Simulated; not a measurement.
## Run report: TiO₂, geometry relaxation (part 1 of 2)

- system: TiO₂ (P1, 6 atoms in the cell)
- method: DFT r2SCAN, scalar-relativistic, plane waves, PAW, no spin polarisation

The structure derives from an entry of the Crystallography Open Database. It belongs to a series of runs on one base structure; here: all atoms moved at random, sigma 0.15 A a component; relaxed back. Figures and captions count atoms from 1; the log counts them from 0 in places.

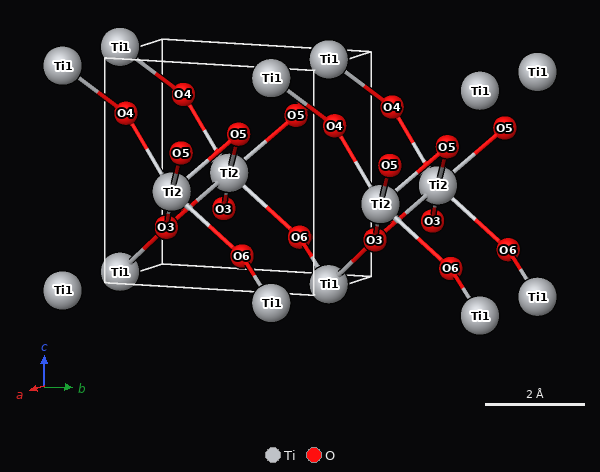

**Figure 1.** The starting structure (ball-and-stick view of the cell of the calculation, set on other vectors, repeated 2 × 2 × 1, seen slightly off an axis; atoms are numbered from 1 in the order of the input). An atom can appear more than once, as a periodic image. Near neighbours in the periodic cell (some may lie outside the picture): Ti has 3 O at 1.76 to 1.86 Å; Ti has 6 O at 1.60 to 2.11 Å; O has 3 Ti at 1.60 to 2.11 Å; O has 2 Ti at 1.76 to 2.11 Å.

## Results in brief

```tsv
quantity	value
outcome	converged
space group (tolerance 0.01 Å)	P1 (1) → P4₂/mnm (136)
electrons treated	48
free energy	−7292.5779 eV
Fermi energy	9.918 eV
gap on the k-point mesh	2.22 eV
pressure	0.00 GPa
final volume	62.41 Å³
largest force (length of the vector) at the end	0.001 eV/Å
final cell	a = 4.597 Å, b = 4.596 Å, c = 2.954 Å, α = 90.00°, β = 90.00°, γ = 90.00°
hardware	2 threads of Arm Neoverse V1, 24 GiB of memory available, shared host
wall time	5.9 min (CPU time 12 min)
peak memory	0.64 GiB
```

## The input
```yaml
crystal:
  lattice:
    - [4.5967497006, 0.0, 0.0]
    - [0.0, 4.5967497006, 0.0]
    - [0.0, 0.0, 2.9536714111]
  atoms:
    - { symbol: Ti, position: [0.0349957771, 0.0396747839, -0.1366967472] }
    - { symbol: Ti, position: [0.4587015661, 0.4731094343, 0.5027216994] }
    - { symbol: O, position: [0.325072617, 0.2740190005, 0.1105590843] }
    - { symbol: O, position: [0.2385352737, 0.8089707316, 0.499404786] }
    - { symbol: O, position: [0.6529141783, 0.7008755926, 0.0434036375] }
    - { symbol: O, position: [0.7897805879, 0.2033504571, 0.48060754] }
basis:
  ecutwfc: 500
kpoints:
  mp_grid: { grid: [6, 6, 8] }
hamiltonian:
  xc: r2scan
scf:
  occupations: { method: gaussian, width: 0.05 }
output:
  forces: true
  stress: true
  eigenvalues: true
relax:
  adjacent_minimum: "off"
  f_tol: 0.01
  max_steps: 80
  cell: { stress_tol: 0.1 }
```

Run as:
```bash
dft run input.yaml --threads 2 --pin off --max-ram 5120MiB --backend cpu --events-out ev --progress --plain --runs-dir out
```

## Output
```
Engine: dft, aarch64-unknown-linux-gnu
Pseudopotentials: kind: paw
Pseudopotential: Ti, paw, valence charge 12, recommended cutoff 500 eV (meta_gga), Ti.paw
Pseudopotential: O, paw, valence charge 6, recommended cutoff 500 eV (meta_gga), O.paw
Functional definition: r2SCAN
  parameter k0 = 0.174
  parameter k1 = 0.065
  parameter a1 = 4.9479
  exchange = r2scan_x(k0 = k0, k1 = k1, a1 = a1)
  correlation = r2scan_c
Crystal: 6 atoms, lattice volume = 62.411 Å³
Basis set: ecut = 500 eV, 1559 PW (Γ), exchange–correlation on 144×144×96 points (64 copies of the dense FFT grid, shifted against one another)
Bands: 30, of which v1, the nominal top of the filled ones, is band 24 counted from 1 (23 counted from 0)
Symmetry: 1 space group operations
Space group: P1 (ITA 1), of the structure as read, at distance tolerance 4.0e-5 Å
k-points: 148 of 288 (time reversal used)
Non-local potential: Ti, projectors of the file, l = 0: 3, l = 1: 2, l = 2: 3, l = 3: 1
Non-local potential: O, projectors of the file, l = 0: 2, l = 1: 2, l = 2: 1
PAW form: soft (Blöchl's): semilocal exchange-correlation on the pseudo side does not see the compensation charge
PAW frozen core: Ti, regenerated for the run's functional (the file was generated under x = pbe(κ = 0.804, μ = 0.2195149727645171), c = pbe(β = 0.06672455060314922))
PAW frozen core: O, regenerated for the run's functional (the file was generated under x = pbe(κ = 0.804, μ = 0.2195149727645171), c = pbe(β = 0.06672455060314922))
PAW one-centre angular grid: Ti, 590 points (default); XC on 160 Gauss nodes
PAW one-centre angular grid: O, 302 points (default); XC on 160 Gauss nodes
Initial density: superposition of atomic densities (neutral atoms: chi_scale 0, normalization atom), corrected by the library's trained network
Initial wavefunctions: pseudopotential atomic-orbital guess
Functional: x = r2scan, c = r2scan; τ floored in thin density (d = 2e-4 eV/Å³)
SCF iter   1: F=—  HF=-7289.152537 eV  |F-HF|=—  |Δ(HF+E_count)|=         —  Δρ=2.94e-2  dr2=6.56e-1  dr2_τ=4.85e-1  ethr=1.77e-3  ⟨swp⟩=5.9  Hψ=18580  notcnv=0
preconditioner: auto → Resta (q_TF=auto, 2.611 Å⁻¹)  ε∞=6.8  [insulator: Δε(μ)=2.135 eV  Ē_g=11.019 eV  σ=0.050 eV  W_gap=1.00  n_scr=18 (ndim 8)  ℏωp=26.6 eV  f_vac=0.022  D(μ)=0.00/eV (n_scr^D=0)  ε∞_Penn≈6.8]
SCF iter   2: F=—  HF=-7289.198733 eV  |F-HF|=—  |Δ(HF+E_count)|=   4.62e-2  Δρ=1.68e-2  dr2=1.23e-1  dr2_τ=4.24e-2  ethr=1.37e-3  ⟨swp⟩=3.0  Hψ=9646  notcnv=0  defer=249
SCF iter   3: F=—  HF=-7289.184233 eV  |F-HF|=—  |Δ(HF+E_count)|=   1.45e-2  Δρ=4.81e-3  dr2=1.09e-2  dr2_τ=7.68e-4  ethr=2.56e-4  ⟨swp⟩=2.0  Hψ=6756  notcnv=0  defer=249
SCF iter   4: F=—  HF=-7289.183855 eV  |F-HF|=—  |Δ(HF+E_count)|=   3.78e-4  Δρ=2.01e-3  dr2=1.67e-3  dr2_τ=3.08e-4  ethr=2.27e-5  ⟨swp⟩=2.0  Hψ=6288  notcnv=0  defer=249
SCF iter   5: F=—  HF=-7289.183848 eV  |F-HF|=—  |Δ(HF+E_count)|=   7.19e-6  Δρ=4.59e-4  dr2=1.29e-4  dr2_τ=1.40e-5  ethr=3.48e-6  ⟨swp⟩=2.0  Hψ=5979  notcnv=0  defer=249
SCF iter   6: F=—  HF=-7289.183868 eV  |F-HF|=—  |Δ(HF+E_count)|=   2.01e-5  Δρ=2.44e-4  dr2=4.48e-5  dr2_τ=4.12e-6  ethr=2.68e-7  ⟨swp⟩=2.0  Hψ=6229  notcnv=0  defer=249
SCF iter   7: F=—  HF=-7289.183865 eV  |F-HF|=—  |Δ(HF+E_count)|=   3.08e-6  Δρ=1.20e-4  dr2=9.25e-6  dr2_τ=1.11e-6  ethr=9.33e-8  ⟨swp⟩=2.1  Hψ=6286  notcnv=0  defer=249
SCF iter   8: F=—  HF=-7289.183864 eV  |F-HF|=—  |Δ(HF+E_count)|=   7.55e-7  Δρ=3.44e-5  dr2=7.59e-7  dr2_τ=8.24e-8  ethr=1.93e-8  ⟨swp⟩=2.0  Hψ=6280  notcnv=0  defer=249
SCF iter   9: F=—  HF=-7289.183864 eV  |F-HF|=—  |Δ(HF+E_count)|=   9.70e-8  Δρ=1.52e-5  dr2=1.42e-7  dr2_τ=1.36e-8  ethr=1.58e-9  ⟨swp⟩=2.0  Hψ=5902  notcnv=0  defer=249
SCF iter  10: F=-7289.183864 eV  HF=-7289.183864 eV  |F-HF|=6.34e-9  |Δ(HF+E_count)|=   1.40e-8  Δρ=5.19e-6  dr2=1.61e-8  dr2_τ=2.10e-9  ethr=2.08e-10  ⟨swp⟩=9.0  Hψ=17234  notcnv=0
SCF 1 converged in 10 iterations: F = -7289.183864 eV  dr2 = 1.61e-8
  greatest PAW one-centre occupation: 1.001 electrons in one spin orbital (limit 2), on the Ti atom at site 1 (counted from 0), in its partial waves of l = 1
relax step   1: F+E_penalty+E_count = -7289.18386436 eV  Δ(F+E_penalty+E_count) = +0.000e0 eV  max|allowed force component| = 7.567e0 eV/Å  Δτ_max = 0.0000 Å  P = +20.867 GPa  Ω = 62.411 Å³  (10 SCF iters, dr2 threshold 1.00e-7 eV, accepted)
Crystal: 6 atoms, lattice volume = 63.750 Å³
Basis set: ecut = 500 eV, 1613 PW (Γ), exchange–correlation on 144×144×96 points (64 copies of the dense FFT grid, shifted against one another)
Initial density: handed on by an earlier stage of this run
Initial wavefunctions: those handed on with the density
iter 1 solved again at ethr=9.86e-4 eV; its pass at ethr=3.10e-3 eV (dr2=4.73e-1 eV) is discarded
SCF iter   1: F=—  HF=-7290.948420 eV  |F-HF|=—  |Δ(HF+E_count)|=         —  Δρ=3.24e-2  dr2=4.81e-1  dr2_τ=6.58e0  ethr=9.86e-4  ⟨swp⟩=1.0  Hψ=27735  notcnv=0
preconditioner: auto → Resta (q_TF=auto, 2.602 Å⁻¹)  ε∞=7.2  [insulator: Δε(μ)=2.613 eV  Ē_g=10.560 eV  σ=0.050 eV  W_gap=1.00  n_scr=18 (ndim 8)  ℏωp=26.3 eV  f_vac=0.032  D(μ)=0.00/eV (n_scr^D=0)  ε∞_Penn≈7.2]
SCF iter   2: F=—  HF=-7291.829681 eV  |F-HF|=—  |Δ(HF+E_count)|=   8.81e-1  Δρ=1.62e-2  dr2=6.81e-2  dr2_τ=1.85e-2  ethr=9.86e-4  ⟨swp⟩=2.2  Hψ=8214  notcnv=0
SCF iter   3: F=—  HF=-7291.836889 eV  |F-HF|=—  |Δ(HF+E_count)|=   7.21e-3  Δρ=8.00e-3  dr2=2.23e-2  dr2_τ=2.67e-3  ethr=1.42e-4  ⟨swp⟩=2.8  Hψ=8243  notcnv=0  defer=213
SCF iter   4: F=—  HF=-7291.840926 eV  |F-HF|=—  |Δ(HF+E_count)|=   4.04e-3  Δρ=2.23e-3  dr2=2.67e-3  dr2_τ=4.55e-4  ethr=4.65e-5  ⟨swp⟩=2.2  Hψ=7018  notcnv=0  defer=216
SCF iter   5: F=—  HF=-7291.840972 eV  |F-HF|=—  |Δ(HF+E_count)|=   4.58e-5  Δρ=8.70e-4  dr2=4.20e-4  dr2_τ=4.09e-5  ethr=5.57e-6  ⟨swp⟩=2.0  Hψ=7238  notcnv=0  defer=218
SCF iter   6: F=—  HF=-7291.841069 eV  |F-HF|=—  |Δ(HF+E_count)|=   9.74e-5  Δρ=5.62e-4  dr2=1.84e-4  dr2_τ=2.42e-5  ethr=8.74e-7  ⟨swp⟩=2.0  Hψ=6577  notcnv=0  defer=218
SCF iter   7: F=—  HF=-7291.841052 eV  |F-HF|=—  |Δ(HF+E_count)|=   1.68e-5  Δρ=1.68e-4  dr2=1.65e-5  dr2_τ=2.07e-6  ethr=3.83e-7  ⟨swp⟩=2.0  Hψ=6426  notcnv=0  defer=218
SCF iter   8: F=—  HF=-7291.841055 eV  |F-HF|=—  |Δ(HF+E_count)|=   2.49e-6  Δρ=8.63e-5  dr2=5.27e-6  dr2_τ=5.94e-7  ethr=3.44e-8  ⟨swp⟩=2.0  Hψ=6597  notcnv=0  defer=218
SCF iter   9: F=-7291.841055 eV  HF=-7291.841055 eV  |F-HF|=3.06e-8  |Δ(HF+E_count)|=   2.03e-7  Δρ=2.19e-5  dr2=3.44e-7  dr2_τ=3.55e-8  ethr=1.25e-9  ⟨swp⟩=7.5  Hψ=20168  notcnv=0
SCF 2 converged in 9 iterations: F = -7291.841055 eV  dr2 = 3.44e-7
  greatest PAW one-centre occupation: 1.000 electrons in one spin orbital (limit 2), on the Ti atom at site 1 (counted from 0), in its partial waves of l = 1
relax step   2: F+E_penalty+E_count = -7291.84105460 eV  Δ(F+E_penalty+E_count) = -2.657e0 eV  max|allowed force component| = 3.145e0 eV/Å  Δτ_max = 0.1949 Å  P = +4.607 GPa  Ω = 63.750 Å³  energy of the carried Pulay correction = -1.217e-3 eV  (9 SCF iters, dr2 threshold 6.00e-7 eV, accepted)
Crystal: 6 atoms, lattice volume = 62.115 Å³
Basis set: ecut = 500 eV, 1571 PW (Γ), exchange–correlation on 144×144×96 points (64 copies of the dense FFT grid, shifted against one another)
iter 1 solved again at ethr=5.36e-4 eV; its pass at ethr=3.10e-3 eV (dr2=2.57e-1 eV) is discarded
SCF iter   1: F=—  HF=-7292.051068 eV  |F-HF|=—  |Δ(HF+E_count)|=         —  Δρ=2.62e-2  dr2=2.57e-1  dr2_τ=4.70e0  ethr=5.36e-4  ⟨swp⟩=1.0  Hψ=29438  notcnv=0
preconditioner: auto → Resta (q_TF=auto, 2.614 Å⁻¹)  ε∞=7.4  [insulator: Δε(μ)=2.708 eV  Ē_g=10.512 eV  σ=0.050 eV  W_gap=1.00  n_scr=18 (ndim 8)  ℏωp=26.7 eV  f_vac=0.022  D(μ)=0.00/eV (n_scr^D=0)  ε∞_Penn≈7.4]
SCF iter   2: F=—  HF=-7292.479073 eV  |F-HF|=—  |Δ(HF+E_count)|=   4.28e-1  Δρ=1.41e-2  dr2=5.82e-2  dr2_τ=1.11e-2  ethr=5.36e-4  ⟨swp⟩=2.1  Hψ=8744  notcnv=0
SCF iter   3: F=—  HF=-7292.479943 eV  |F-HF|=—  |Δ(HF+E_count)|=   8.70e-4  Δρ=6.90e-3  dr2=1.81e-2  dr2_τ=1.85e-3  ethr=1.21e-4  ⟨swp⟩=2.0  Hψ=7259  notcnv=0
SCF iter   4: F=—  HF=-7292.480889 eV  |F-HF|=—  |Δ(HF+E_count)|=   9.46e-4  Δρ=1.56e-3  dr2=1.05e-3  dr2_τ=1.69e-4  ethr=3.77e-5  ⟨swp⟩=2.0  Hψ=7439  notcnv=0
SCF iter   5: F=—  HF=-7292.481128 eV  |F-HF|=—  |Δ(HF+E_count)|=   2.39e-4  Δρ=7.53e-4  dr2=2.59e-4  dr2_τ=2.60e-5  ethr=2.19e-6  ⟨swp⟩=2.1  Hψ=6575  notcnv=0
SCF iter   6: F=—  HF=-7292.481198 eV  |F-HF|=—  |Δ(HF+E_count)|=   7.04e-5  Δρ=3.97e-4  dr2=1.03e-4  dr2_τ=1.16e-5  ethr=5.39e-7  ⟨swp⟩=2.0  Hψ=6716  notcnv=0
SCF iter   7: F=—  HF=-7292.481189 eV  |F-HF|=—  |Δ(HF+E_count)|=   9.27e-6  Δρ=1.06e-4  dr2=4.92e-6  dr2_τ=6.86e-7  ethr=2.15e-7  ⟨swp⟩=2.0  Hψ=6110  notcnv=0
SCF iter   8: F=—  HF=-7292.481190 eV  |F-HF|=—  |Δ(HF+E_count)|=   1.07e-6  Δρ=5.17e-5  dr2=1.84e-6  dr2_τ=2.03e-7  ethr=1.03e-8  ⟨swp⟩=2.0  Hψ=6756  notcnv=0
SCF iter   9: F=-7292.481190 eV  HF=-7292.481190 eV  |F-HF|=4.42e-8  |Δ(HF+E_count)|=   2.04e-9  Δρ=1.67e-5  dr2=1.99e-7  dr2_τ=1.87e-8  ethr=1.25e-9  ⟨swp⟩=2.9  Hψ=15897  notcnv=0
SCF 3 converged in 9 iterations: F = -7292.481190 eV  dr2 = 1.99e-7
relax step   3: F+E_penalty+E_count = -7292.48119011 eV  Δ(F+E_penalty+E_count) = -6.401e-1 eV  max|allowed force component| = 5.474e-1 eV/Å  Δτ_max = 0.2000 Å  P = +5.609 GPa  Ω = 62.115 Å³  energy of the carried Pulay correction = +2.728e-4 eV  (9 SCF iters, dr2 threshold 6.00e-7 eV, accepted)
Crystal: 6 atoms, lattice volume = 63.440 Å³
Basis set: ecut = 500 eV, 1615 PW (Γ), exchange–correlation on 144×144×96 points (64 copies of the dense FFT grid, shifted against one another)
iter 1 solved again at ethr=3.37e-4 eV; its pass at ethr=3.10e-3 eV (dr2=1.62e-1 eV) is discarded
SCF iter   1: F=—  HF=-7292.043821 eV  |F-HF|=—  |Δ(HF+E_count)|=         —  Δρ=2.03e-2  dr2=1.60e-1  dr2_τ=2.57e0  ethr=3.37e-4  ⟨swp⟩=1.0  Hψ=26350  notcnv=0
preconditioner: auto → Resta (q_TF=auto, 2.604 Å⁻¹)  ε∞=7.9  [insulator: Δε(μ)=2.297 eV  Ē_g=10.047 eV  σ=0.050 eV  W_gap=1.00  n_scr=18 (ndim 8)  ℏωp=26.4 eV  f_vac=0.026  D(μ)=0.00/eV (n_scr^D=0)  ε∞_Penn≈7.9]
SCF iter   2: F=—  HF=-7292.560841 eV  |F-HF|=—  |Δ(HF+E_count)|=   5.17e-1  Δρ=1.16e-2  dr2=4.93e-2  dr2_τ=5.16e-3  ethr=3.33e-4  ⟨swp⟩=2.0  Hψ=8731  notcnv=0
SCF iter   3: F=—  HF=-7292.556897 eV  |F-HF|=—  |Δ(HF+E_count)|=   3.94e-3  Δρ=6.66e-3  dr2=2.52e-2  dr2_τ=3.48e-3  ethr=1.03e-4  ⟨swp⟩=2.0  Hψ=7696  notcnv=0
SCF iter   4: F=—  HF=-7292.553531 eV  |F-HF|=—  |Δ(HF+E_count)|=   3.37e-3  Δρ=1.72e-3  dr2=8.72e-4  dr2_τ=9.21e-5  ethr=5.26e-5  ⟨swp⟩=2.0  Hψ=7079  notcnv=0
SCF iter   5: F=—  HF=-7292.554065 eV  |F-HF|=—  |Δ(HF+E_count)|=   5.34e-4  Δρ=6.14e-4  dr2=1.43e-4  dr2_τ=1.57e-5  ethr=1.82e-6  ⟨swp⟩=2.1  Hψ=6868  notcnv=0
SCF iter   6: F=—  HF=-7292.554159 eV  |F-HF|=—  |Δ(HF+E_count)|=   9.38e-5  Δρ=2.17e-4  dr2=3.04e-5  dr2_τ=3.33e-6  ethr=2.97e-7  ⟨swp⟩=2.0  Hψ=6614  notcnv=0
SCF iter   7: F=—  HF=-7292.554158 eV  |F-HF|=—  |Δ(HF+E_count)|=   3.88e-7  Δρ=1.08e-4  dr2=7.03e-6  dr2_τ=8.40e-7  ethr=6.34e-8  ⟨swp⟩=2.0  Hψ=6667  notcnv=0
SCF iter   8: F=—  HF=-7292.554158 eV  |F-HF|=—  |Δ(HF+E_count)|=   8.98e-8  Δρ=3.20e-5  dr2=6.59e-7  dr2_τ=4.56e-8  ethr=1.46e-8  ⟨swp⟩=2.0  Hψ=6164  notcnv=0
SCF iter   9: F=-7292.554159 eV  HF=-7292.554159 eV  |F-HF|=9.17e-8  |Δ(HF+E_count)|=   1.21e-7  Δρ=1.96e-5  dr2=1.81e-7  dr2_τ=2.41e-8  ethr=1.25e-9  ⟨swp⟩=5.0  Hψ=17624  notcnv=0
SCF 4 converged in 9 iterations: F = -7292.554159 eV  dr2 = 1.81e-7
  greatest PAW one-centre occupation: 1.000 electrons in one spin orbital (limit 2), on the Ti atom at site 0 (counted from 0), in its partial waves of l = 0
relax step   4: F+E_penalty+E_count = -7292.55415852 eV  Δ(F+E_penalty+E_count) = -7.297e-2 eV  max|allowed force component| = 2.453e-2 eV/Å  Δτ_max = 0.1053 Å  P = -3.958 GPa  Ω = 63.440 Å³  energy of the carried Pulay correction = -9.374e-4 eV  (9 SCF iters, dr2 threshold 6.00e-7 eV, accepted)
Crystal: 6 atoms, lattice volume = 62.260 Å³
Basis set: ecut = 500 eV, 1567 PW (Γ), exchange–correlation on 144×144×96 points (64 copies of the dense FFT grid, shifted against one another)
iter 1 solved again at ethr=3.44e-5 eV; its pass at ethr=3.10e-3 eV (dr2=1.65e-2 eV) is discarded
SCF iter   1: F=—  HF=-7292.595109 eV  |F-HF|=—  |Δ(HF+E_count)|=         —  Δρ=6.50e-3  dr2=1.66e-2  dr2_τ=5.29e-1  ethr=3.44e-5  ⟨swp⟩=1.1  Hψ=25789  notcnv=0
preconditioner: auto → Resta (q_TF=auto, 2.613 Å⁻¹)  ε∞=7.9  [insulator: Δε(μ)=2.250 eV  Ē_g=10.141 eV  σ=0.050 eV  W_gap=1.00  n_scr=18 (ndim 8)  ℏωp=26.6 eV  f_vac=0.014  D(μ)=0.00/eV (n_scr^D=0)  ε∞_Penn≈7.9]
SCF iter   2: F=—  HF=-7292.574932 eV  |F-HF|=—  |Δ(HF+E_count)|=   2.02e-2  Δρ=3.36e-3  dr2=4.90e-3  dr2_τ=5.87e-4  ethr=3.44e-5  ⟨swp⟩=2.0  Hψ=8389  notcnv=0
SCF iter   3: F=—  HF=-7292.575175 eV  |F-HF|=—  |Δ(HF+E_count)|=   2.42e-4  Δρ=1.76e-3  dr2=1.62e-3  dr2_τ=2.15e-4  ethr=1.02e-5  ⟨swp⟩=2.0  Hψ=6964  notcnv=0
SCF iter   4: F=—  HF=-7292.575304 eV  |F-HF|=—  |Δ(HF+E_count)|=   1.29e-4  Δρ=5.48e-4  dr2=1.38e-4  dr2_τ=1.68e-5  ethr=3.38e-6  ⟨swp⟩=2.0  Hψ=6743  notcnv=0
SCF iter   5: F=—  HF=-7292.575390 eV  |F-HF|=—  |Δ(HF+E_count)|=   8.66e-5  Δρ=2.52e-4  dr2=2.16e-5  dr2_τ=2.53e-6  ethr=2.87e-7  ⟨swp⟩=2.0  Hψ=6183  notcnv=0
SCF iter   6: F=—  HF=-7292.575414 eV  |F-HF|=—  |Δ(HF+E_count)|=   2.42e-5  Δρ=7.33e-5  dr2=3.24e-6  dr2_τ=3.55e-7  ethr=4.49e-8  ⟨swp⟩=2.0  Hψ=6808  notcnv=0
SCF iter   7: F=-7292.575414 eV  HF=-7292.575414 eV  |F-HF|=4.53e-8  |Δ(HF+E_count)|=   1.14e-7  Δρ=2.89e-5  dr2=3.98e-7  dr2_τ=4.23e-8  ethr=1.25e-9  ⟨swp⟩=6.0  Hψ=18395  notcnv=0
SCF 5 converged in 7 iterations: F = -7292.575414 eV  dr2 = 3.98e-7
  greatest PAW one-centre occupation: 1.000 electrons in one spin orbital (limit 2), on the Ti atom at site 1 (counted from 0), in its partial waves of l = 0
relax step   5: F+E_penalty+E_count = -7292.57541429 eV  Δ(F+E_penalty+E_count) = -2.126e-2 eV  max|allowed force component| = 5.801e-2 eV/Å  Δτ_max = 0.0548 Å  P = +0.813 GPa  Ω = 62.260 Å³  energy of the carried Pulay correction = +1.394e-4 eV  (7 SCF iters, dr2 threshold 6.00e-7 eV, accepted)
Crystal: 6 atoms, lattice volume = 62.425 Å³
iter 1 solved again at ethr=1.54e-6 eV; its pass at ethr=3.10e-3 eV (dr2=7.40e-4 eV) is discarded
SCF iter   1: F=—  HF=-7292.575090 eV  |F-HF|=—  |Δ(HF+E_count)|=         —  Δρ=1.39e-3  dr2=7.35e-4  dr2_τ=1.58e-2  ethr=1.54e-6  ⟨swp⟩=2.0  Hψ=26266  notcnv=0
preconditioner: auto → Resta (q_TF=auto, 2.611 Å⁻¹)  ε∞=7.9  [insulator: Δε(μ)=2.217 eV  Ē_g=10.099 eV  σ=0.050 eV  W_gap=1.00  n_scr=18 (ndim 8)  ℏωp=26.6 eV  f_vac=0.020  D(μ)=0.00/eV (n_scr^D=0)  ε∞_Penn≈7.9]
SCF iter   2: F=—  HF=-7292.577897 eV  |F-HF|=—  |Δ(HF+E_count)|=   2.81e-3  Δρ=7.79e-4  dr2=2.80e-4  dr2_τ=2.05e-5  ethr=1.53e-6  ⟨swp⟩=2.0  Hψ=7767  notcnv=0
SCF iter   3: F=—  HF=-7292.577874 eV  |F-HF|=—  |Δ(HF+E_count)|=   2.33e-5  Δρ=3.09e-4  dr2=4.55e-5  dr2_τ=8.39e-6  ethr=5.83e-7  ⟨swp⟩=2.0  Hψ=6529  notcnv=0
SCF iter   4: F=—  HF=-7292.577882 eV  |F-HF|=—  |Δ(HF+E_count)|=   8.01e-6  Δρ=1.41e-4  dr2=6.62e-6  dr2_τ=9.51e-7  ethr=9.47e-8  ⟨swp⟩=2.0  Hψ=6690  notcnv=0
SCF iter   5: F=—  HF=-7292.577885 eV  |F-HF|=—  |Δ(HF+E_count)|=   3.64e-6  Δρ=6.17e-5  dr2=1.39e-6  dr2_τ=1.78e-7  ethr=1.38e-8  ⟨swp⟩=2.0  Hψ=6526  notcnv=0
SCF iter   6: F=—  HF=-7292.577886 eV  |F-HF|=—  |Δ(HF+E_count)|=   9.76e-7  Δρ=4.48e-5  dr2=1.14e-6  dr2_τ=1.12e-7  ethr=1.25e-9  ⟨swp⟩=6.0  Hψ=18139  notcnv=0
SCF iter   7: F=-7292.577886 eV  HF=-7292.577886 eV  |F-HF|=5.85e-9  |Δ(HF+E_count)|=   9.89e-8  Δρ=7.38e-6  dr2=3.05e-8  dr2_τ=2.67e-9  ethr=1.25e-9  ⟨swp⟩=3.0  Hψ=16524  notcnv=0
SCF 6 converged in 7 iterations: F = -7292.577886 eV  dr2 = 3.05e-8
relax step   6: F+E_penalty+E_count = -7292.57788612 eV  Δ(F+E_penalty+E_count) = -2.472e-3 eV  max|allowed force component| = 8.989e-3 eV/Å  Δτ_max = 0.0081 Å  P = -0.030 GPa  Ω = 62.425 Å³  energy of the carried Pulay correction = -1.256e-5 eV  (7 SCF iters, dr2 threshold 6.00e-7 eV, accepted)
Initial wavefunctions: pseudopotential atomic-orbital guess (no wavefunctions were taken with the density)
iter 1 solved again at ethr=9.60e-9 eV; its pass at ethr=3.10e-3 eV (dr2=4.61e-6 eV) is discarded
```
